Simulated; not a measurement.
**AsH2+ (singlet): PBE, BLYP, r2SCAN, B97M-V, PBE0, B3LYP, wB97M-V, B2PLYP over vertical gaps between states, def2-QZVPP**

How well do these functionals follow the top wave-function level for AsH2+ (singlet) over vertical gaps between states?

Method: def2-QZVPP, all electrons in the functionals, frozen cores in the correlation of double hybrids and RPA; program: unnamed code, Gaussian basis.

The runs, in order: PBE, BLYP, r2SCAN, B97M-V, PBE0, B3LYP, wB97M-V, B2PLYP, at charge 1, singlet; charge 1, triplet.

4 further runs of the same task are left out: 4 set aside as unsound or not needed.

### Step 1. The system

The geometry is a PBE0/def2-TZVP stationary point (not a proven minimum). No spin-orbit coupling is included. The filled d shell of As may be among the frozen orbitals whatever the setting's name suggests; the logs give the count.

3 atoms, charge 1, spin multiplicity 1.

Atoms are counted from 1 here; the program's logs count them from 0.

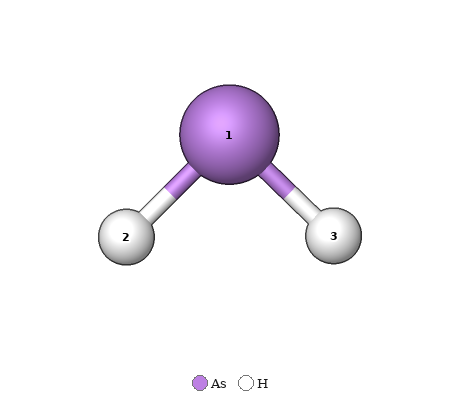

The structure; arsenic purple, hydrogen white; atoms are numbered from 1 in the order of the file.

Geometry (Å):

| atom | x (Å) | y (Å) | z (Å) |
| --- | --- | --- | --- |
| As1 | 0.0000 | -0.0281 | 0.0000 |
| H2 | 0.0000 | 1.0446 | -1.0909 |
| H3 | 0.0000 | 1.0446 | 1.0909 |

No dispersion term is added; B97M-V, wB97M-V hold VV10 nonlocal correlation. B3LYP takes the VWN-RPA correlation.

The geometry shown and the zero of energy belong to the point charge 1, singlet. The yardstick, RCCSD(T), and other wave-function levels (R restricted, U unrestricted, valence and pair active spaces) come from earlier runs.

### Step 2. PBE, charge 1, singlet

File in.yaml:

```yaml
crystal:
  periodic: [false, false, false]
  atoms:
    - {symbol: As, position_ang: [0.000000, -0.028106, 0.000000]}
    - {symbol: H, position_ang: [0.000000, 1.044592, -1.090899]}
    - {symbol: H, position_ang: [0.000000, 1.044590, 1.090902]}
basis:
  gaussian: {orbitals: "def2-QZVPP.json"}
total_charge: 1
magnetization: {spin_polarized: true, initial_magnetization: 0}
hamiltonian: {xc: {name: PBE}}
output: {orbitals: {seedname: orbitals}}
```

On the command line:

```bash
> dft run in.yaml --threads 1 --pin off --events-out ev --progress --plain --max-ram 2393MiB
```

Output:

```text
Functional definition: PBE
  name "PBE"
  cite "Perdew, Burke & Ernzerhof, Phys. Rev. Lett. 77, 3865 (1996) doi:10.1103/PhysRevLett.77.3865"
  parent pbe
  parameter kappa = 0.804
  parameter beta = 0.06672455060314922
  exchange = pbe_x(kappa = kappa, mu = beta*pi^2/3)
  correlation = pbe_c(beta = beta)
619 factors; their error is unknown
mean field evaluation 1: about -60854.6088 eV, gradient 1.2e1 eV
mean field evaluation 2: about -60855.1469 eV, gradient 8.6e0 eV
mean field evaluation 4: about -60855.4821 eV, gradient 4.1e-1 eV
mean field evaluation 8: about -60855.4792 eV, gradient 3.9e-3 eV
mean field evaluation 16: about -60853.4557 eV, gradient 7.3e0 eV
mean field -60855.47919521 eV, -2236.3976110987 hartree, gradient 2.7e-5 eV, S^2 0.000000; 1 other end points of the search recorded, 0 dependent functions left out
reference -60855.47922999 eV, -2236.3976123769 hartree; 17, 17 occupied and 132, 132 virtual orbitals, 619 factors
Total energy: -60855.47922999 eV, -2236.3976123769 hartree
```

It took 3.3 s on 1 thread of Arm Neoverse V1, shared host.

From the report: ⟨S²⟩ of the determinant 0.000 (pure singlet: 0.00).

### Step 3. PBE, charge 1, triplet

in.yaml, as its differences from that of step 2:

```diff
@@ -9,3 +9,3 @@
 total_charge: 1
-magnetization: {spin_polarized: true, initial_magnetization: 0}
+magnetization: {spin_polarized: true, initial_magnetization: 2}
 hamiltonian: {xc: {name: PBE}}
```

The command is unchanged.

Output:

```text
Functional definition: PBE
  name "PBE"
  cite "Perdew, Burke & Ernzerhof, Phys. Rev. Lett. 77, 3865 (1996) doi:10.1103/PhysRevLett.77.3865"
  parent pbe
  parameter kappa = 0.804
  parameter beta = 0.06672455060314922
  exchange = pbe_x(kappa = kappa, mu = beta*pi^2/3)
  correlation = pbe_c(beta = beta)
619 factors; their error is unknown
mean field evaluation 1: about -60852.9412 eV, gradient 1.6e1 eV
mean field evaluation 2: about -60853.0482 eV, gradient 1.7e1 eV
mean field evaluation 4: about -60854.0760 eV, gradient 1.4e0 eV
mean field evaluation 8: about -60854.0789 eV, gradient 6.3e-3 eV
mean field evaluation 16: about -60851.5349 eV, gradient 1.2e1 eV
mean field -60854.07887476 eV, -2236.3461502714 hartree, gradient 6.4e-6 eV, S^2 2.002029; 3 other end points of the search recorded, 0 dependent functions left out
reference -60854.07891193 eV, -2236.3461516371 hartree; 18, 16 occupied and 131, 133 virtual orbitals, 619 factors
Total energy: -60854.07891193 eV, -2236.3461516371 hartree
```

Wall time 4.6 s (1 thread of Arm Neoverse V1, shared host).

From the report: ⟨S²⟩ of the determinant 2.002 (pure triplet: 2.00).

From charge 1, singlet: +1.400 eV.

### Step 4. BLYP, charge 1, singlet

in.yaml, as its differences from that of step 3:

```diff
@@ -9,4 +9,3 @@
 total_charge: 1
-magnetization: {spin_polarized: true, initial_magnetization: 2}
-hamiltonian: {xc: {name: PBE}}
-output: {orbitals: {seedname: orbitals}}
+magnetization: {spin_polarized: true, initial_magnetization: 0}
+hamiltonian: {xc: {name: BLYP}}
```

The command is unchanged.

Output:

```text
Functional definition: BLYP
  name "BLYP"
  cite "Becke, Phys. Rev. A 38, 3098 (1988) doi:10.1103/PhysRevA.38.3098"
  cite "Lee, Yang & Parr, Phys. Rev. B 37, 785 (1988) doi:10.1103/PhysRevB.37.785"
  parameter beta = 0.0042
  parameter a = 0.04918
  parameter b = 0.132
  parameter c = 0.2533
  parameter d = 0.349
  exchange = b88_x(beta = beta)
  correlation = lyp_c(a = a, b = b, c = c, d = d)
619 factors; their error is unknown
mean field evaluation 1: about -60865.2395 eV, gradient 1.3e1 eV
mean field evaluation 2: about -60865.8577 eV, gradient 9.0e0 eV
mean field evaluation 4: about -60866.2484 eV, gradient 4.8e-1 eV
mean field evaluation 8: about -60866.2457 eV, gradient 3.7e-3 eV
mean field evaluation 16: about -60866.0767 eV, gradient 1.6e0 eV
mean field -60866.24573173 eV, -2236.7932740178 hartree, gradient 3.6e-5 eV, S^2 0.000000; 1 other end points of the search recorded, 0 dependent functions left out
reference -60866.24598950 eV, -2236.7932834907 hartree; 17, 17 occupied and 132, 132 virtual orbitals, 619 factors
Total energy: -60866.24598950 eV, -2236.7932834907 hartree
```

Wall time 3.3 s (1 thread of Arm Neoverse V1, shared host).

From the report: ⟨S²⟩ of the determinant 0.000 (pure singlet: 0.00).

### Step 5. BLYP, charge 1, triplet

in.yaml, as its differences from that of step 4:

```diff
@@ -9,3 +9,3 @@
 total_charge: 1
-magnetization: {spin_polarized: true, initial_magnetization: 0}
+magnetization: {spin_polarized: true, initial_magnetization: 2}
 hamiltonian: {xc: {name: BLYP}}
```

Same command.

Output:

```text
Functional definition: BLYP
  name "BLYP"
  cite "Becke, Phys. Rev. A 38, 3098 (1988) doi:10.1103/PhysRevA.38.3098"
  cite "Lee, Yang & Parr, Phys. Rev. B 37, 785 (1988) doi:10.1103/PhysRevB.37.785"
  parameter beta = 0.0042
  parameter a = 0.04918
  parameter b = 0.132
  parameter c = 0.2533
  parameter d = 0.349
  exchange = b88_x(beta = beta)
  correlation = lyp_c(a = a, b = b, c = c, d = d)
619 factors; their error is unknown
mean field evaluation 1: about -60863.4362 eV, gradient 1.6e1 eV
mean field evaluation 2: about -60863.5363 eV, gradient 1.8e1 eV
mean field evaluation 4: about -60864.6655 eV, gradient 1.4e0 eV
mean field evaluation 8: about -60864.6684 eV, gradient 5.9e-3 eV
mean field evaluation 16: about -60862.8204 eV, gradient 5.7e-1 eV
mean field -60864.66844929 eV, -2236.7353099574 hartree, gradient 4.1e-5 eV, S^2 2.001558; 3 other end points of the search recorded, 0 dependent functions left out
reference -60864.66869851 eV, -2236.7353191159 hartree; 18, 16 occupied and 131, 133 virtual orbitals, 619 factors
Total energy: -60864.66869851 eV, -2236.7353191159 hartree
```

Wall time 4.9 s (1 thread of Arm Neoverse V1, shared host).

From the report: ⟨S²⟩ of the determinant 2.002 (pure triplet: 2.00).

From charge 1, singlet: +1.577 eV.

### Step 6. r2SCAN, charge 1, singlet

in.yaml, as its differences from that of step 5:

```diff
@@ -9,3 +9,3 @@
 total_charge: 1
-magnetization: {spin_polarized: true, initial_magnetization: 2}
-hamiltonian: {xc: {name: BLYP}}
+magnetization: {spin_polarized: true, initial_magnetization: 0}
+hamiltonian: {xc: {name: r2SCAN}}
```

The command is unchanged.

Output:

```text
Functional definition: r2SCAN
  name "r2SCAN"
  cite "Furness, Kaplan, Ning, Perdew & Sun, J. Phys. Chem. Lett. 11, 8208 (2020) doi:10.1021/acs.jpclett.0c02405"
  cite "Furness, Kaplan, Ning, Perdew & Sun, J. Phys. Chem. Lett. 11, 9248 (2020) doi:10.1021/acs.jpclett.0c03077"
  parent r2scan
  parameter k0 = 0.174
  parameter k1 = 0.065
  parameter a1 = 4.9479
  exchange = r2scan_x(k0 = k0, k1 = k1, a1 = a1)
  correlation = r2scan_c
619 factors; their error is unknown
mean field evaluation 1: about -60863.6398 eV, gradient 1.1e1 eV
mean field evaluation 2: about -60864.0300 eV, gradient 8.0e0 eV
mean field evaluation 4: about -60864.2088 eV, gradient 2.6e-1 eV
mean field evaluation 8: about -60864.2041 eV, gradient 1.7e-2 eV
mean field evaluation 16: about -60864.2041 eV, gradient 8.4e-6 eV
mean field -60864.20413152 eV, -2236.7182465940 hartree, gradient 8.4e-6 eV, S^2 0.000000; 1 other end points of the search recorded, 0 dependent functions left out
reference -60864.20414408 eV, -2236.7182470557 hartree; 17, 17 occupied and 132, 132 virtual orbitals, 619 factors
Total energy: -60864.20414408 eV, -2236.7182470557 hartree
```

Wall time 12 s (1 thread of Arm Neoverse V1, shared host); peak memory 0.26 GiB.

From the report: ⟨S²⟩ of the determinant 0.000 (pure singlet: 0.00).

### Step 7. r2SCAN, charge 1, triplet

in.yaml, as its differences from that of step 6:

```diff
@@ -9,3 +9,3 @@
 total_charge: 1
-magnetization: {spin_polarized: true, initial_magnetization: 0}
+magnetization: {spin_polarized: true, initial_magnetization: 2}
 hamiltonian: {xc: {name: r2SCAN}}
```

Launched as before.

Output:

```text
Functional definition: r2SCAN
  name "r2SCAN"
  cite "Furness, Kaplan, Ning, Perdew & Sun, J. Phys. Chem. Lett. 11, 8208 (2020) doi:10.1021/acs.jpclett.0c02405"
  cite "Furness, Kaplan, Ning, Perdew & Sun, J. Phys. Chem. Lett. 11, 9248 (2020) doi:10.1021/acs.jpclett.0c03077"
  parent r2scan
  parameter k0 = 0.174
  parameter k1 = 0.065
  parameter a1 = 4.9479
  exchange = r2scan_x(k0 = k0, k1 = k1, a1 = a1)
  correlation = r2scan_c
619 factors; their error is unknown
mean field evaluation 1: about -60862.1100 eV, gradient 1.5e1 eV
mean field evaluation 2: about -60862.4284 eV, gradient 1.5e1 eV
mean field evaluation 4: about -60863.0198 eV, gradient 7.9e-1 eV
mean field evaluation 8: about -60863.0179 eV, gradient 7.9e-3 eV
mean field -60863.01793341 eV, -2236.6746546174 hartree, gradient 8.0e-5 eV, S^2 2.004170; 0 other end points of the search recorded, 0 dependent functions left out
reference -60863.01794715 eV, -2236.6746551225 hartree; 18, 16 occupied and 131, 133 virtual orbitals, 619 factors
Total energy: -60863.01794715 eV, -2236.6746551225 hartree
```

Wall time 4.6 s (1 thread of Arm Neoverse V1, shared host).

From the report: ⟨S²⟩ of the determinant 2.004 (pure triplet: 2.00).

From charge 1, singlet: +1.186 eV.

### Step 8. B97M-V, charge 1, singlet

in.yaml, as its differences from that of step 7:

```diff
@@ -9,3 +9,3 @@
 total_charge: 1
-magnetization: {spin_polarized: true, initial_magnetization: 2}
-hamiltonian: {xc: {name: r2SCAN}}
+magnetization: {spin_polarized: true, initial_magnetization: 0}
+hamiltonian: {xc: {name: B97M-V}}
```

Launched as before.

Output:

```text
Functional definition: B97M-V
  name "B97M-V"
  cite "Mardirossian & Head-Gordon, J. Chem. Phys. 142, 074111 (2015) doi:10.1063/1.4907719"
  cite "Becke, J. Chem. Phys. 107, 8554 (1997) doi:10.1063/1.475007"
  cite "Vydrov & Van Voorhis, J. Chem. Phys. 133, 244103 (2010) doi:10.1063/1.3521275"
  # Of w^i u^j: cxij and so on, Table III.
  parameter cx00 = 1.000
  parameter cx01 = 1.308
  parameter cx02 = 1.901
  parameter cx10 = 0.416
  parameter cx11 = 3.070
  parameter css00 = 1.000
  parameter css02 = -1.855
  parameter css10 = -5.668
  parameter css32 = -20.497
  parameter css42 = -20.364
  parameter cos00 = 1.000
  parameter cos01 = 1.573
  parameter cos03 = -6.298
  parameter cos10 = 2.535
  parameter cos32 = -6.427
  parameter b = 6.0
  parameter c = 0.01
  gx(w, u) = cx00 + cx01*u + cx02*u^2 + (cx10 + cx11*u)*w
  gss(w, u) = css00 + css02*u^2 + css10*w + (css32*w^3 + css42*w^4)*u^2
  gos(w, u) = cos00 + cos01*u + cos03*u^3 + cos10*w + cos32*w^3*u^2
  exchange = spin_sum(e_x_unif_s*gx(b97_w, b97_u_x))
  correlation = spin_sum(e_c_pw_mod_same_spin*gss(b97_w, b97_u_same))
      + integral(e_c_pw_mod_opposite_spin*gos(b97_w_opposite, b97_u_opposite)) + vv10(b, c)
619 factors; their error is unknown
mean field evaluation 1: about -60852.7024 eV, gradient 1.2e1 eV
mean field evaluation 2: about -60853.1735 eV, gradient 8.9e0 eV
mean field evaluation 4: about -60853.4189 eV, gradient 2.1e-1 eV
mean field evaluation 8: about -60853.4185 eV, gradient 6.5e-3 eV
mean field evaluation 16: about -60853.4185 eV, gradient 3.8e-5 eV
mean field -60853.41849716 eV, -2236.3218818423 hartree, gradient 7.7e-6 eV, S^2 0.000000; 1 other end points of the search recorded, 0 dependent functions left out
reference -60853.41854698 eV, -2236.3218836730 hartree; 17, 17 occupied and 132, 132 virtual orbitals, 619 factors
Total energy: -60853.41854698 eV, -2236.3218836730 hartree
```

Wall time 23 s (1 thread of Arm Neoverse V1, shared host); peak memory 0.3 GiB.

From the report: ⟨S²⟩ of the determinant 0.000 (pure singlet: 0.00).

### Step 9. B97M-V, charge 1, triplet

in.yaml, as its differences from that of step 8:

```diff
@@ -9,3 +9,3 @@
 total_charge: 1
-magnetization: {spin_polarized: true, initial_magnetization: 0}
+magnetization: {spin_polarized: true, initial_magnetization: 2}
 hamiltonian: {xc: {name: B97M-V}}
```

Same command.

Output:

```text
Functional definition: B97M-V
  name "B97M-V"
  cite "Mardirossian & Head-Gordon, J. Chem. Phys. 142, 074111 (2015) doi:10.1063/1.4907719"
  cite "Becke, J. Chem. Phys. 107, 8554 (1997) doi:10.1063/1.475007"
  cite "Vydrov & Van Voorhis, J. Chem. Phys. 133, 244103 (2010) doi:10.1063/1.3521275"
  # Of w^i u^j: cxij and so on, Table III.
  parameter cx00 = 1.000
  parameter cx01 = 1.308
  parameter cx02 = 1.901
  parameter cx10 = 0.416
  parameter cx11 = 3.070
  parameter css00 = 1.000
  parameter css02 = -1.855
  parameter css10 = -5.668
  parameter css32 = -20.497
  parameter css42 = -20.364
  parameter cos00 = 1.000
  parameter cos01 = 1.573
  parameter cos03 = -6.298
  parameter cos10 = 2.535
  parameter cos32 = -6.427
  parameter b = 6.0
  parameter c = 0.01
  gx(w, u) = cx00 + cx01*u + cx02*u^2 + (cx10 + cx11*u)*w
  gss(w, u) = css00 + css02*u^2 + css10*w + (css32*w^3 + css42*w^4)*u^2
  gos(w, u) = cos00 + cos01*u + cos03*u^3 + cos10*w + cos32*w^3*u^2
  exchange = spin_sum(e_x_unif_s*gx(b97_w, b97_u_x))
  correlation = spin_sum(e_c_pw_mod_same_spin*gss(b97_w, b97_u_same))
      + integral(e_c_pw_mod_opposite_spin*gos(b97_w_opposite, b97_u_opposite)) + vv10(b, c)
619 factors; their error is unknown
mean field evaluation 1: about -60850.9230 eV, gradient 1.6e1 eV
mean field evaluation 2: about -60851.1229 eV, gradient 1.6e1 eV
mean field evaluation 4: about -60851.9342 eV, gradient 1.2e0 eV
mean field evaluation 8: about -60851.9372 eV, gradient 1.3e-2 eV
mean field evaluation 16: about -60851.9372 eV, gradient 1.8e-5 eV
mean field -60851.93717282 eV, -2236.2674441768 hartree, gradient 1.8e-5 eV, S^2 2.002632; 0 other end points of the search recorded, 0 dependent functions left out
reference -60851.93722667 eV, -2236.2674461557 hartree; 18, 16 occupied and 131, 133 virtual orbitals, 619 factors
Total energy: -60851.93722667 eV, -2236.2674461557 hartree
```

Run time: 11 s. Hardware: 1 thread of Arm Neoverse V1, shared host.

From the report: ⟨S²⟩ of the determinant 2.003 (pure triplet: 2.00).

From charge 1, singlet: +1.481 eV.

### Step 10. PBE0, charge 1, singlet

in.yaml, as its differences from that of step 9:

```diff
@@ -9,3 +9,4 @@
 total_charge: 1
-magnetization: {spin_polarized: true, initial_magnetization: 2}
-hamiltonian: {xc: {name: B97M-V}}
+magnetization: {spin_polarized: true, initial_magnetization: 0}
+hamiltonian: {xc: {name: PBE0}}
+output: {orbitals: {seedname: orbitals}}
```

The command is unchanged.

Output:

```text
Functional definition: PBE0
  name "PBE0"
  cite "Adamo & Barone, J. Chem. Phys. 110, 6158 (1999) doi:10.1063/1.478522"
  cite "Perdew, Burke & Ernzerhof, Phys. Rev. Lett. 77, 3865 (1996) doi:10.1103/PhysRevLett.77.3865"
  parent pbe
  parameter a = 0.25
  parameter kappa = 0.804
  parameter beta = 0.06672455060314922
  exchange = (1 - a)*pbe_x(kappa = kappa, mu = beta*pi^2/3) + a*exact_x
  correlation = pbe_c(beta = beta)
688 factors; their error is unknown
mean field evaluation 1: about -60856.6375 eV, gradient 9.3e0 eV
mean field evaluation 2: about -60856.9676 eV, gradient 5.8e0 eV
mean field evaluation 4: about -60857.0500 eV, gradient 3.0e-1 eV
mean field evaluation 8: about -60857.1915 eV, gradient 3.7e-3 eV
mean field evaluation 16: about -60857.1915 eV, gradient 1.8e-6 eV
mean field -60857.19146050 eV, -2236.4605356875 hartree, gradient 1.8e-6 eV, S^2 0.000000; 1 other end points of the search recorded, 0 dependent functions left out
reference -60857.19148621 eV, -2236.4605366321 hartree; 17, 17 occupied and 132, 132 virtual orbitals, 688 factors
Total energy: -60857.19148621 eV, -2236.4605366321 hartree
```

It took 7.5 s on 1 thread of Arm Neoverse V1, shared host; peak memory 0.36 GiB.

From the report: ⟨S²⟩ of the determinant 0.000 (pure singlet: 0.00).

### Step 11. PBE0, charge 1, triplet

in.yaml, as its differences from that of step 10:

```diff
@@ -9,3 +9,3 @@
 total_charge: 1
-magnetization: {spin_polarized: true, initial_magnetization: 0}
+magnetization: {spin_polarized: true, initial_magnetization: 2}
 hamiltonian: {xc: {name: PBE0}}
```

Launched as before.

Output:

```text
Functional definition: PBE0
  name "PBE0"
  cite "Adamo & Barone, J. Chem. Phys. 110, 6158 (1999) doi:10.1063/1.478522"
  cite "Perdew, Burke & Ernzerhof, Phys. Rev. Lett. 77, 3865 (1996) doi:10.1103/PhysRevLett.77.3865"
  parent pbe
  parameter a = 0.25
  parameter kappa = 0.804
  parameter beta = 0.06672455060314922
  exchange = (1 - a)*pbe_x(kappa = kappa, mu = beta*pi^2/3) + a*exact_x
  correlation = pbe_c(beta = beta)
688 factors; their error is unknown
mean field evaluation 1: about -60855.0391 eV, gradient 1.3e1 eV
mean field evaluation 2: about -60855.4208 eV, gradient 1.1e1 eV
mean field evaluation 4: about -60855.7159 eV, gradient 2.0e-1 eV
mean field evaluation 8: about -60855.8561 eV, gradient 1.2e-1 eV
mean field evaluation 16: about -60855.8561 eV, gradient 2.3e-5 eV
mean field -60855.85611706 eV, -2236.4114627210 hartree, gradient 2.3e-5 eV, S^2 2.002729; 0 other end points of the search recorded, 0 dependent functions left out
reference -60855.85614500 eV, -2236.4114637478 hartree; 18, 16 occupied and 131, 133 virtual orbitals, 688 factors
Total energy: -60855.85614500 eV, -2236.4114637478 hartree
```

It took 3.3 s on 1 thread of Arm Neoverse V1, shared host; peak memory 0.25 GiB.

From the report: ⟨S²⟩ of the determinant 2.003 (pure triplet: 2.00).

From charge 1, singlet: +1.335 eV.

### Step 12. B3LYP, charge 1, singlet

in.yaml, as its differences from that of step 11:

```diff
@@ -9,4 +9,3 @@
 total_charge: 1
-magnetization: {spin_polarized: true, initial_magnetization: 2}
-hamiltonian: {xc: {name: PBE0}}
-output: {orbitals: {seedname: orbitals}}
+magnetization: {spin_polarized: true, initial_magnetization: 0}
+hamiltonian: {xc: {name: B3LYP}}
```

Launched as before.

Output:

```text
Functional definition: B3LYP
  name "B3LYP"
  cite "Stephens, Devlin, Chabalowski & Frisch, J. Phys. Chem. 98, 11623 (1994) doi:10.1021/j100096a001"
  cite "Becke, Phys. Rev. A 38, 3098 (1988) doi:10.1103/PhysRevA.38.3098"
  cite "Lee, Yang & Parr, Phys. Rev. B 37, 785 (1988) doi:10.1103/PhysRevB.37.785"
  cite "Vosko, Wilk & Nusair, Can. J. Phys. 58, 1200 (1980) doi:10.1139/p80-159"
  parameter a0 = 0.2
  parameter ax = 0.72
  parameter ac = 0.81
  exchange = (1 - a0 - ax)*slater_x + ax*b88_x + a0*exact_x
  correlation = (1 - ac)*vwn_rpa_c + ac*lyp_c
661 factors; their error is unknown
mean field evaluation 1: about -60865.3570 eV, gradient 1.0e1 eV
mean field evaluation 2: about -60865.7977 eV, gradient 6.1e0 eV
mean field evaluation 4: about -60865.9164 eV, gradient 2.6e-1 eV
mean field evaluation 8: about -60866.0274 eV, gradient 5.6e-3 eV
mean field evaluation 16: about -60865.2261 eV, gradient 4.8e0 eV
mean field -60866.02742741 eV, -2236.7852514821 hartree, gradient 1.8e-5 eV, S^2 0.000000; 1 other end points of the search recorded, 0 dependent functions left out
reference -60866.02761982 eV, -2236.7852585532 hartree; 17, 17 occupied and 132, 132 virtual orbitals, 661 factors
Total energy: -60866.02761982 eV, -2236.7852585532 hartree
```

Run time: 3.9 s. Hardware: 1 thread of Arm Neoverse V1, shared host.

From the report: ⟨S²⟩ of the determinant 0.000 (pure singlet: 0.00).

### Step 13. B3LYP, charge 1, triplet

in.yaml, as its differences from that of step 12:

```diff
@@ -9,3 +9,3 @@
 total_charge: 1
-magnetization: {spin_polarized: true, initial_magnetization: 0}
+magnetization: {spin_polarized: true, initial_magnetization: 2}
 hamiltonian: {xc: {name: B3LYP}}
```

Same command.

Output:

```text
Functional definition: B3LYP
  name "B3LYP"
  cite "Stephens, Devlin, Chabalowski & Frisch, J. Phys. Chem. 98, 11623 (1994) doi:10.1021/j100096a001"
  cite "Becke, Phys. Rev. A 38, 3098 (1988) doi:10.1103/PhysRevA.38.3098"
  cite "Lee, Yang & Parr, Phys. Rev. B 37, 785 (1988) doi:10.1103/PhysRevB.37.785"
  cite "Vosko, Wilk & Nusair, Can. J. Phys. 58, 1200 (1980) doi:10.1139/p80-159"
  parameter a0 = 0.2
  parameter ax = 0.72
  parameter ac = 0.81
  exchange = (1 - a0 - ax)*slater_x + ax*b88_x + a0*exact_x
  correlation = (1 - ac)*vwn_rpa_c + ac*lyp_c
661 factors; their error is unknown
mean field evaluation 1: about -60863.5873 eV, gradient 1.4e1 eV
mean field evaluation 2: about -60863.9783 eV, gradient 1.2e1 eV
mean field evaluation 4: about -60864.3782 eV, gradient 2.9e-1 eV
mean field evaluation 8: about -60864.4896 eV, gradient 6.9e-3 eV
mean field -60864.48961891 eV, -2236.7287380621 hartree, gradient 1.4e-5 eV, S^2 2.002201; 0 other end points of the search recorded, 0 dependent functions left out
reference -60864.48980509 eV, -2236.7287449040 hartree; 18, 16 occupied and 131, 133 virtual orbitals, 661 factors
Total energy: -60864.48980509 eV, -2236.7287449040 hartree
```

Wall time 3.1 s (1 thread of Arm Neoverse V1, shared host).

From the report: ⟨S²⟩ of the determinant 2.002 (pure triplet: 2.00).

From charge 1, singlet: +1.538 eV.

[end of part 1 of 2]
